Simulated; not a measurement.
# SrAlSiH: band edges against volume, part 3 of 4

Wanted: the band edges of SrAlSiH over a range of volumes. The cell was relaxed beforehand at this level; its volume lies 7.4 % under that of the starting entry.

DFT LDA, scalar-relativistic, plane waves, PAW.

So far, gap (eV): step 5 (curvature at the band edges, V/V0 1.06) 0.463; step 8 (V/V0 1.03) 0.414.

### Step 9. Another volume, V/V0 0.97

The next volume of the series.

The cell differs from the one that the last finished run ended in (a 4.193 → 4.131 Å, b 4.193 → 4.131 Å, c 4.816 → 4.673 Å).

File input.yaml:

```yaml
crystal:
  lattice:
    - [4.1307464815, -2.819e-07, 0.0]
    - [-2.0653729966, 3.5773315305, 0.0]
    - [0.0, 0.0, 4.6733300274]
  atoms:
    - { symbol: Sr, position: [0.0, 0.0, 0.006741392] }
    - { symbol: Al, position: [0.6666666667, 0.3333333333, 0.4664169455] }
    - { symbol: Si, position: [0.3333333333, 0.6666666667, 0.5551582536] }
    - { symbol: H, position: [0.6666666667, 0.3333333333, 0.0946834089] }
kpoints:
  mp_grid: { grid: [12, 12, 8] }
hamiltonian:
  xc: lda
scf:
  occupations: { method: gaussian, width: 0.02 }
output:
  forces: true
  stress: true
  eigenvalues: true
relax:
  adjacent_minimum: "off"
  f_tol: 0.001
  max_steps: 60
  cell: { stress_tol: 0.02, fix: [volume] }
```

Started as:

```console
> dft run input.yaml --threads 4 --pin off --max-ram 8192MiB --backend cpu --events-out ev --progress --plain --runs-dir out
```

Numbers of over 12 decimals in the logs are rounded to 6 here.

Output:

```text
[...]
Crystal: 4 atoms, lattice volume = 69.058 Å³
Basis set: ecut = 420 eV, 1347 PW (Γ)
Bands: 13, of which v1, the nominal top of the filled ones, is band 9 counted from 1 (8 counted from 0)
Symmetry: 6 space group operations
[...]
k-points: 131 of 1152 (time reversal used)
[...]
cell:  # Å, volume = 69.0580 Å³
    - [4.154068, -2.8350170997831604e-7, -2.973050994795865e-18]
    - [-2.077034, 3.597529, 2.229788260740038e-18]
    - [-3.363568370877117e-18, 9.709788199932516e-19, 4.621003]
  atoms:
[...]
- { symbol: Al, position: [0.666667, 0.333333, 0.469595] }
    - { symbol: Si, position: [0.333333, 0.666667, 0.554652] }
    - { symbol: H, position: [0.666667, 0.333333, 0.089762] }
[key lines of the parts left out:]
SCF converged after 6 iterations
Free energy (F): -4583.452926 eV
Fermi energy:    7.998086 eV
P = ⅓ Tr σ = 1.6303 GPa (16.303 kbar)
```

The job ended after 33 s (4 threads of Arm Neoverse V1, shared host; peak memory 0.49 GiB; 2.1 min of CPU time).

Relaxation path:

```
step  energy less that of the first step (eV)  largest force component (eV/Å)  pressure (GPa)  volume (Å³)
   1                                   0.0000                          0.0826            2.21        69.06
   2                                  -0.0033                          0.0687            1.74        69.06
   3                                  -0.0006                          0.1644            1.54        69.06
   4                                  -0.0037                          0.0152            1.63        69.06
   5                                  -0.0037                          0.0059            1.63        69.06
   6                                  -0.0037                          0.0021            1.63        69.06
   7                                  -0.0037                          0.0000            1.63        69.06
  8*                                  -0.0037                          0.0000            1.63        69.06
```

Relaxation steps marked * repeat the geometry before them on a plane-wave basis chosen anew for their cell, so energy and pressure can jump there. Relaxation step 3 was tried and not accepted.

Forces are held to the 6 operations that the run works with; a distortion that breaks them can't arise in this run.

```
conventional cell, symmetrised  before  after  change
                         a (Å)   4.131  4.154  +0.6 %
                         b (Å)   4.131  4.154  +0.6 %
                         c (Å)   4.673  4.621  -1.1 %
              volume (Å³/atom)   17.26  17.26  +0.0 %
```

The atoms that moved most (Å, as changes of fractional coordinates times the final cell):

```
atom     dx     dy      dz  length
  H4  0.000  0.000  -0.023   0.023
 Al2  0.000  0.000   0.015   0.015
 Sr1  0.000  0.000   0.010   0.010
```

Final coordinates:

```xyz
4
Lattice="4.1541 0.0000 0.0000 -2.0770 3.5975 0.0000 0.0000 0.0000 4.6210" Properties=species:S:1:pos:R:3 pbc="T T T"
Sr    0.0000    0.0000    0.0416
Al    2.0770    1.1992    2.1700
Si    0.0000    2.3984    2.5630
H     2.0770    1.1992    0.4148
```

The relaxation ends with a largest force component of 1.1e-5 eV/Å.

### Step 10. Bands over the whole zone, occupations Gaussian, smearing width 0.01 eV (run 2)

File input.yaml:

```yaml
crystal:
  lattice:
    - [4.1540683464, -2.835e-07, 0.0]
    - [-2.0770339277, 3.5975288588, 0.0]
    - [0.0, 0.0, 4.621003097]
  atoms:
    - { symbol: Sr, position: [0.0, 0.0, 0.0089917055] }
    - { symbol: Al, position: [0.6666666667, 0.3333333333, 0.4695946398] }
    - { symbol: Si, position: [0.3333333333, 0.6666666667, 0.5546517275] }
    - { symbol: H, position: [0.6666666667, 0.3333333333, 0.0897619273] }
kpoints:
  mp_grid: { grid: [12, 12, 8] }
  band_path:
    path:
      - [[0.0, 0.0, 0.0], [0.5, 0.0, 0.0], [0.33333333, 0.33333333, 0.0], [0.0, 0.0, 0.0], [0.0, 0.0, 0.5], [0.5, 0.0, 0.5], [0.33333333, 0.33333333, 0.5], [0.0, 0.0, 0.5]]
      - [[0.5, 0.0, 0.5], [0.5, 0.0, 0.0]]
      - [[0.33333333, 0.33333333, 0.5], [0.33333333, 0.33333333, 0.0]]
    npoints: 8
hamiltonian:
  xc: lda
scf:
  occupations: { method: gaussian, width: 0.01 }
  n_extra_bands: 10
output:
  eigenvalues: true
  boltztrap: { nscf_kmesh: [12, 12, 10] }
checkpoint:
  read: start.run
  write: ck
  compress: false
  write_wavefunctions: false
  write_every: 100000
```

Output:

```text
[...]
Crystal: 4 atoms, lattice volume = 69.058 Å³
Basis set: ecut = 420 eV, 1305 PW (Γ)
Bands: 19, of which v1, the nominal top of the filled ones, is band 9 counted from 1 (8 counted from 0)
Symmetry: 6 space group operations
[...]
k-points: 131 of 1152 (time reversal used)
[...]
--- Band table (eV; the first three rows and the last of 131) ---
  k-point 0: bands = [... 5 lower, 3.3853, 6.3470, 6.6644, 6.6644, 9.0325, 10.4864, 10.4864, 12.1367, ... 6 higher]
  k-point 1: bands = [... 5 lower, 3.0794, 6.5858, 6.7250, 6.7250, 9.1808, 10.1032, 10.1032, 11.9496, ... 6 higher]
  k-point 2: bands = [... 5 lower, 2.4198, 6.8877, 6.8877, 7.0873, 9.5585, 9.5585, 9.5737, 11.1166, ... 6 higher]
  k-point 130: bands = [... 5 lower, 1.4857, 3.5631, 4.5956, 6.3299, 9.9012, 12.0957, 12.6010, 13.1087, ... 6 higher]
[key lines of the parts left out:]
SCF converged after 3 iterations
Free energy (F): -4583.452926 eV
Fermi energy:    7.998806 eV
```

Run time: 11 s. Hardware: 4 threads; peak memory 0.48 GiB.

The electronic bands at the labelled points (eV, zero at the Fermi level of the run; v1 is the highest filled band, c1 the lowest empty one):

```
    point     v4     v3     v2     v1    c1    c2    c3    c4
        Γ  -4.61  -1.65  -1.33  -1.33  1.03  2.49  2.49  4.14
        M  -6.95  -3.44  -2.05  -1.21  0.25  2.01  2.75  2.79
        K  -6.82  -4.34  -2.79  -1.08  0.43  2.53  3.21  5.03
        Γ  -4.61  -1.65  -1.33  -1.33  1.03  2.49  2.49  4.14
        A  -6.50  -0.82  -0.82  -0.18  1.09  1.09  1.90  2.15
        L  -6.01  -4.61  -2.49  -2.01  0.96  3.25  4.57  4.94
        H  -6.51  -4.44  -3.40  -1.67  1.90  4.10  4.60  5.11
        A  -6.50  -0.82  -0.82  -0.18  1.09  1.09  1.90  2.15
jump to L  -6.01  -4.61  -2.49  -2.01  0.96  3.25  4.57  4.94
        M  -6.95  -3.44  -2.05  -1.21  0.25  2.01  2.75  2.79
jump to H  -6.51  -4.44  -3.40  -1.67  1.90  4.10  4.60  5.11
        K  -6.82  -4.34  -2.79  -1.08  0.43  2.53  3.21  5.03
```

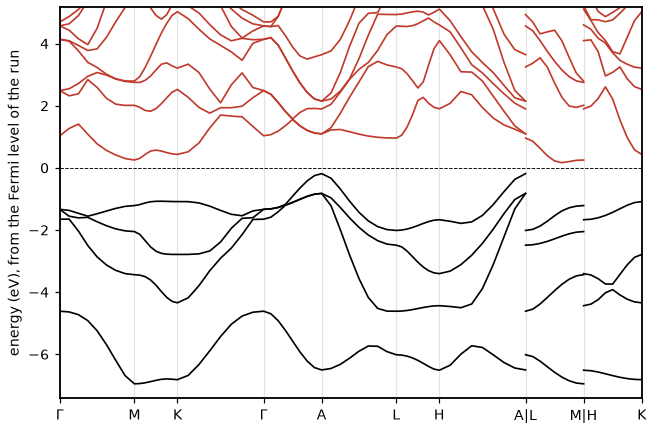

Electronic bands along the path; lines of filled and empty bands in two colours.

On this path the gap is indirect, 0.35 eV, with the valence top at A and the conduction bottom between L and M. The least direct gap is 1.28 eV.

### Step 11. Effective masses, V/V0 0.97

input.yaml, the sections that differ from step 10:

```yaml
kpoints:
  mp_grid: { grid: [12, 12, 8] }
output:
  eigenvalues: true
  eigenstates:
    kpoints:
      - [0.0, 0.454525197, 0.198487612]
      - [0.005289124, 0.451880635, 0.198487612]
      - [0.0, 0.459105713, 0.198487612]
      - [0.0, 0.454525197, 0.204371256]
      - [0.003739975, 0.455894124, 0.198487612]
      - [0.003739976, 0.449416296, 0.198487612]
      - [0.003739976, 0.45265521, 0.202647976]
      - [0.003739976, 0.45265521, 0.194327247]
      [... 204 more points cut here ...]
# crystal, hamiltonian, scf, checkpoint: as in step 10
```

Output:

```text
[...]
Crystal: 4 atoms, lattice volume = 69.058 Å³
Basis set: ecut = 420 eV, 1305 PW (Γ)
Bands: 19, of which v1, the nominal top of the filled ones, is band 9 counted from 1 (8 counted from 0)
Symmetry: 6 space group operations
[...]
k-points: 131 of 1152 (time reversal used)
[...]
--- Band table (eV; the first three rows and the last of 131) ---
  k-point 0: bands = [... 5 lower, 3.3853, 6.3470, 6.6644, 6.6644, 9.0325, 10.4864, 10.4864, 12.1367, ... 6 higher]
  k-point 1: bands = [... 5 lower, 3.0794, 6.5858, 6.7250, 6.7250, 9.1808, 10.1032, 10.1032, 11.9496, ... 6 higher]
  k-point 2: bands = [... 5 lower, 2.4198, 6.8877, 6.8877, 7.0873, 9.5585, 9.5585, 9.5737, 11.1166, ... 6 higher]
  k-point 130: bands = [... 5 lower, 1.4857, 3.5631, 4.5956, 6.3299, 9.9012, 12.0957, 12.6010, 13.1087, ... 6 higher]
[key lines of the parts left out:]
SCF converged after 3 iterations
Free energy (F): -4583.452926 eV
Fermi energy:    7.998806 eV
```

It took 11 s on 4 threads; peak memory 0.48 GiB; 44 s of CPU time.

Principal masses from central differences at 0.008 and 0.03 1/Å; none where several bands meet, where no mass tensor could be fitted or where the gap at the point is too small for a parabola. Band extrema:

```
      band         point      k1      k2      k3  valleys in the zone  degeneracy  E - E_VBM (eV)  direct gap there (eV)  m1 (m_e)  m2 (m_e)  m3 (m_e)  DOS mass of one valley (m_e)  conductivity mass (m_e)  non-parabolicity (1/eV)
conduction  (0,0.45,0.2)       0  0.4545  0.1985                    6           1          0.3048                  1.427     0.123     0.365     0.556                         0.292                    0.237                        -
conduction             K  0.3333  0.3333       0                    2           1          0.6193                  1.519     0.185     0.837     0.846                         0.508                    0.386                        -
conduction             Γ       0       0       0                    1           1           1.219                  2.368     0.159     0.159     0.731                         0.265                    0.215                        -
   valence             A       0       0    -0.5                    1           1               0                   1.28     0.282     0.286     0.413                         0.322                    0.317                        -
```

At V/V0 = 0.97 the gap is 0.30 eV, from A to k = (0, 0.45, 0.2), against 0.41 eV (A to k = (0, 0.45, 0.18)) at 1.03.

### Step 12. Another volume, V/V0 0.94

The next volume of the series.

The cell differs from the one that the last finished run ended in (a 4.154 → 4.088 Å, b 4.154 → 4.088 Å; other edges change by under 0.2 %).

File input.yaml:

```yaml
crystal:
  lattice:
    - [4.087714743, -2.79e-07, 0.0]
    - [-2.0438571299, 3.5400649503, 0.0]
    - [0.0, 0.0, 4.6246459659]
  atoms:
    - { symbol: Sr, position: [0.0, 0.0, 0.006741392] }
    - { symbol: Al, position: [0.6666666667, 0.3333333333, 0.4664169455] }
    - { symbol: Si, position: [0.3333333333, 0.6666666667, 0.5551582536] }
    - { symbol: H, position: [0.6666666667, 0.3333333333, 0.0946834089] }
kpoints:
  mp_grid: { grid: [12, 12, 8] }
hamiltonian:
  xc: lda
scf:
  occupations: { method: gaussian, width: 0.02 }
output:
  forces: true
  stress: true
  eigenvalues: true
relax:
  adjacent_minimum: "off"
  f_tol: 0.001
  max_steps: 60
  cell: { stress_tol: 0.02, fix: [volume] }
```

Output:

```text
[...]
Crystal: 4 atoms, lattice volume = 66.922 Å³
Basis set: ecut = 420 eV, 1299 PW (Γ)
Bands: 13, of which v1, the nominal top of the filled ones, is band 9 counted from 1 (8 counted from 0)
Symmetry: 6 space group operations
[...]
k-points: 131 of 1152 (time reversal used)
[...]
cell:  # Å, volume = 66.9222 Å³
    - [4.137052, -2.8235509549220464e-7, -4.1865479644121945e-19]
    - [-2.068526, 3.582792, -1.1437851654860944e-18]
    - [-4.736462376582204e-19, -1.7676700227552616e-18, 4.515000]
  atoms:
[...]
- { symbol: Al, position: [0.666667, 0.333333, 0.473709] }
    - { symbol: Si, position: [0.333333, 0.666667, 0.553683] }
    - { symbol: H, position: [0.666667, 0.333333, 0.084179] }
[key lines of the parts left out:]
SCF converged after 6 iterations
Free energy (F): -4583.419330 eV
Fermi energy:    8.356114 eV
P = ⅓ Tr σ = 3.4553 GPa (34.553 kbar)
```

It took 34 s on 4 threads; peak memory 0.48 GiB; 2.2 min of CPU time.

Step by step:

```
step  energy less that of the first step (eV)  largest force component (eV/Å)  pressure (GPa)  volume (Å³)
   1                                   0.0000                          0.1736            4.78        66.92
   2                                  -0.0138                          0.1601            3.77        66.92
   3                                  -0.0039                          0.3479            3.30        66.92
   4                                  -0.0160                          0.0360            3.47        66.92
   5                                  -0.0161                          0.0063            3.46        66.92
   6                                  -0.0161                          0.0025            3.46        66.92
   7                                  -0.0161                          0.0001            3.46        66.92
  8*                                  -0.0162                          0.0001            3.46        66.92
```

Relaxation steps marked * repeat the geometry before them on a plane-wave basis chosen anew for their cell, so energy and pressure can jump there. Relaxation step 3 was tried and not accepted.

Forces are held to the 6 operations that the run works with; a distortion that breaks them can't arise in this run.

```
conventional cell, symmetrised  before  after  change
                         a (Å)   4.088  4.137  +1.2 %
                         b (Å)   4.088  4.137  +1.2 %
                         c (Å)   4.625  4.515  -2.4 %
              volume (Å³/atom)   16.73  16.73  +0.0 %
```

The atoms that moved most (Å, as changes of fractional coordinates times the final cell):

```
atom     dx     dy      dz  length
  H4  0.000  0.000  -0.047   0.047
 Al2  0.000  0.000   0.033   0.033
 Sr1  0.000  0.000   0.021   0.021
 Si3  0.000  0.000  -0.007   0.007
```

Final coordinates:

```xyz
4
Lattice="4.1371 0.0000 0.0000 -2.0685 3.5828 0.0000 0.0000 0.0000 4.5150" Properties=species:S:1:pos:R:3 pbc="T T T"
Sr    0.0000    0.0000    0.0516
Al    2.0685    1.1943    2.1388
Si    0.0000    2.3885    2.4999
H     2.0685    1.1943    0.3801
```

The relaxation ends with a largest force component of 9.4e-5 eV/Å.

### Step 13. Bands over the whole zone, occupations Gaussian, smearing width 0.01 eV (run 3)

File input.yaml:

```yaml
crystal:
  lattice:
    - [4.1370518085, -2.824e-07, 0.0]
    - [-2.0685256597, 3.5827921041, 0.0]
    - [0.0, 0.0, 4.5149997956]
  atoms:
    - { symbol: Sr, position: [0.0, 0.0, 0.0114289873] }
    - { symbol: Al, position: [0.6666666667, 0.3333333333, 0.4737091686] }
    - { symbol: Si, position: [0.3333333333, 0.6666666667, 0.5536827162] }
    - { symbol: H, position: [0.6666666667, 0.3333333333, 0.0841791278] }
kpoints:
  mp_grid: { grid: [12, 12, 8] }
  band_path:
    path:
      - [[0.0, 0.0, 0.0], [0.5, 0.0, 0.0], [0.33333333, 0.33333333, 0.0], [0.0, 0.0, 0.0], [0.0, 0.0, 0.5], [0.5, 0.0, 0.5], [0.33333333, 0.33333333, 0.5], [0.0, 0.0, 0.5]]
      - [[0.5, 0.0, 0.5], [0.5, 0.0, 0.0]]
      - [[0.33333333, 0.33333333, 0.5], [0.33333333, 0.33333333, 0.0]]
    npoints: 8
hamiltonian:
  xc: lda
scf:
  occupations: { method: gaussian, width: 0.01 }
  n_extra_bands: 10
output:
  eigenvalues: true
  boltztrap: { nscf_kmesh: [12, 12, 10] }
checkpoint:
  read: start.run
  write: ck
  compress: false
  write_wavefunctions: false
  write_every: 100000
```

Output:

```text
[...]
Crystal: 4 atoms, lattice volume = 66.922 Å³
Basis set: ecut = 420 eV, 1299 PW (Γ)
Bands: 19, of which v1, the nominal top of the filled ones, is band 9 counted from 1 (8 counted from 0)
Symmetry: 6 space group operations
[...]
k-points: 131 of 1152 (time reversal used)
[...]
--- Band table (eV; the first three rows and the last of 131) ---
  k-point 0: bands = [... 5 lower, 3.7596, 6.7521, 6.8756, 6.8756, 9.3035, 10.7856, 10.7856, 12.5385, ... 6 higher]
  k-point 1: bands = [... 5 lower, 3.4402, 6.9413, 6.9413, 6.9843, 9.4760, 10.3787, 10.3787, 12.3812, ... 6 higher]
  k-point 2: bands = [... 5 lower, 2.7449, 7.1185, 7.1185, 7.4740, 9.8021, 9.8021, 9.9344, 11.4712, ... 6 higher]
  k-point 130: bands = [... 5 lower, 1.7831, 3.7844, 4.9074, 6.6213, 10.3211, 12.4950, 12.9239, 13.5661, ... 6 higher]
[key lines of the parts left out:]
SCF converged after 3 iterations
Free energy (F): -4583.419330 eV
Fermi energy:    8.356992 eV
```

It took 10 s on 4 threads; peak memory 0.48 GiB; 39 s of CPU time.

Electronic bands along the path, in eV, zero at the Fermi level of the run; v1 is the highest filled band, c1 the lowest empty one:

```
    point     v4     v3     v2     v1    c1    c2    c3    c4
        Γ  -4.60  -1.60  -1.48  -1.48  0.95  2.43  2.43  4.18
        M  -7.09  -3.43  -2.14  -1.29  0.27  2.05  2.77  2.94
        K  -6.92  -4.48  -2.71  -1.09  0.34  2.56  3.09  5.23
        Γ  -4.60  -1.60  -1.48  -1.48  0.95  2.43  2.43  4.18
        A  -6.61  -0.92  -0.92  -0.15  0.96  0.96  1.93  2.06
        L  -6.04  -4.74  -2.63  -2.08  0.94  3.43  4.60  5.22
        H  -6.57  -4.57  -3.45  -1.74  1.96  4.14  4.57  5.21
        A  -6.61  -0.92  -0.92  -0.15  0.96  0.96  1.93  2.06
jump to L  -6.04  -4.74  -2.63  -2.08  0.94  3.43  4.60  5.22
        M  -7.09  -3.43  -2.14  -1.29  0.27  2.05  2.77  2.94
jump to H  -6.57  -4.57  -3.45  -1.74  1.96  4.14  4.57  5.21
        K  -6.92  -4.48  -2.71  -1.09  0.34  2.56  3.09  5.23
```

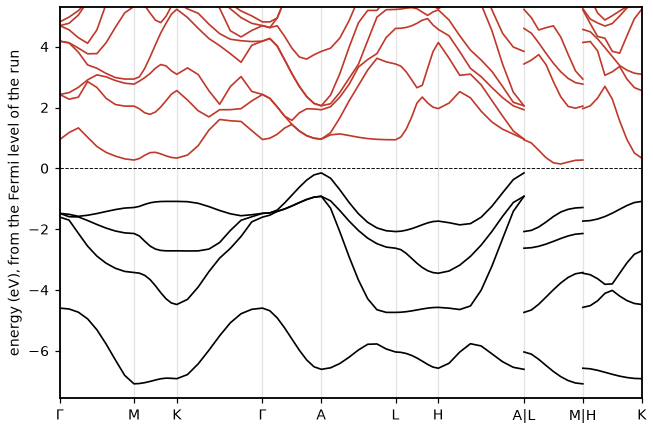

Electronic bands along the path; lines of filled and empty bands in two colours.

The path shows an indirect gap of 0.29 eV (valence top at A, conduction bottom between L and M). The least direct gap is 1.11 eV.

### Step 14. Curvature at the band edges, V/V0 0.94

input.yaml, the sections that differ from step 13:

```yaml
kpoints:
  mp_grid: { grid: [12, 12, 8] }
output:
  eigenvalues: true
  eigenstates:
    kpoints:
      - [0.0, 0.455878635, 0.208585552]
      - [0.005267458, 0.453244906, 0.208585552]
      - [0.0, 0.460440387, 0.208585552]
      - [0.0, 0.455878635, 0.214334228]
      - [0.003724655, 0.457241953, 0.208585552]
      - [0.003724655, 0.450790661, 0.208585552]
      - [0.003724655, 0.454016307, 0.21265048]
      - [0.003724655, 0.454016307, 0.204520624]
      [... 204 more points cut here ...]
# crystal, hamiltonian, scf, checkpoint: as in step 13
```

Output:

```text
[...]
Crystal: 4 atoms, lattice volume = 66.922 Å³
Basis set: ecut = 420 eV, 1299 PW (Γ)
Bands: 19, of which v1, the nominal top of the filled ones, is band 9 counted from 1 (8 counted from 0)
Symmetry: 6 space group operations
[...]
k-points: 131 of 1152 (time reversal used)
[...]
--- Band table (eV; the first three rows and the last of 131) ---
  k-point 0: bands = [... 5 lower, 3.7596, 6.7521, 6.8756, 6.8756, 9.3035, 10.7856, 10.7856, 12.5385, ... 6 higher]
  k-point 1: bands = [... 5 lower, 3.4402, 6.9413, 6.9413, 6.9843, 9.4760, 10.3787, 10.3787, 12.3812, ... 6 higher]
  k-point 2: bands = [... 5 lower, 2.7449, 7.1185, 7.1185, 7.4740, 9.8021, 9.8021, 9.9344, 11.4712, ... 6 higher]
  k-point 130: bands = [... 5 lower, 1.7831, 3.7844, 4.9074, 6.6213, 10.3211, 12.4950, 12.9239, 13.5661, ... 6 higher]
[key lines of the parts left out:]
SCF converged after 3 iterations
Free energy (F): -4583.419330 eV
Fermi energy:    8.356992 eV
```

Run time: 10 s. Hardware: 4 threads; peak memory 0.48 GiB; 40 s of CPU time.

At V/V0 = 0.94 the gap is 0.24 eV, from A to k = (0, 0.46, 0.21), against 0.30 eV (A to k = (0, 0.45, 0.2)) at 0.97.

(Part 3 of 4 ends here.)

[Launcher and loader lines and one remark on files are left out of these logs.]

[Logs are printed without paths, hosts, clocks, repeated set-up lines and the standing remarks that a program may print on its own settings, such as how far it seeks lower states.]

[Hosts, paths, dates, database ids (printed as entryN), source tags and the programs' standing remarks are cut or masked in the printed files.]
